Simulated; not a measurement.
# Density of states of 1T-CdI₂ monolayer

1T-CdI₂ monolayer; a = 4.244 Å in the plane. Calculated with the PBEsol functional (a plane-wave cutoff of 420 eV and 6 × 6 × 1 k-points). The curves are smoothed (Gaussian, σ = 0.22 eV). Zero is the top of the valence band. Much of the empty weight without a curve is what the projection leaves unassigned; the run counts them as Cd 5p, though other empty shells have a part in them.

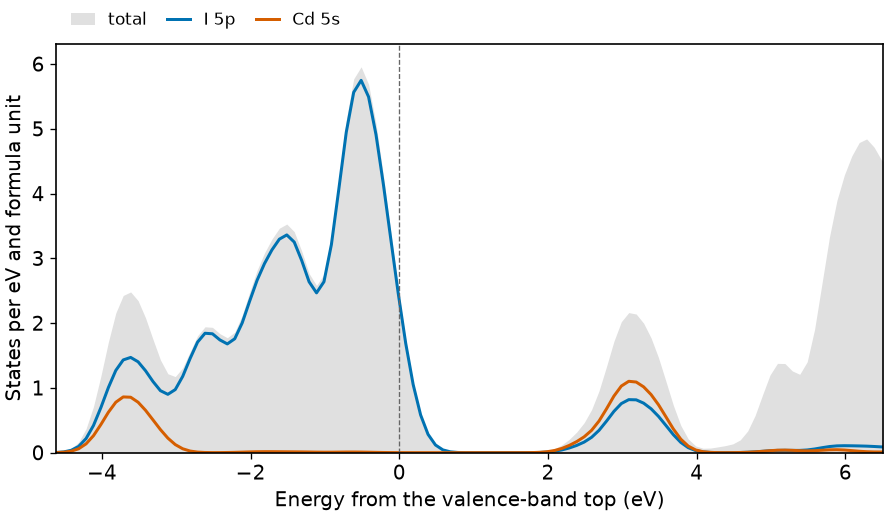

At the top of the valence band, within 1 eV of its edge, the states are nearly all I 5p (97 %). Above the gap of 2.5 eV, the first 1.5 eV of empty states are a mix of Cd 5s (51 %) and I 5p (38 %). The upper valence band spans 4.0 eV and holds 12 electrons per formula unit. The tallest filled peak in the plot stands near −0.5 eV and is nearly all I 5p (97 %).

PBEsol as a rule gives too small a gap. The run has no spin–orbit coupling, which matters for I.

Cost of the run (SCF, states at listed k-points, fields at the nuclei and DOS, PBEsol, CdI2, 3 atoms, k-mesh 6×6×1, cutoff 420 eV): 6.2 s of wall time on 4 threads of Intel Xeon Platinum 8488C (Sapphire Rapids), shared host.
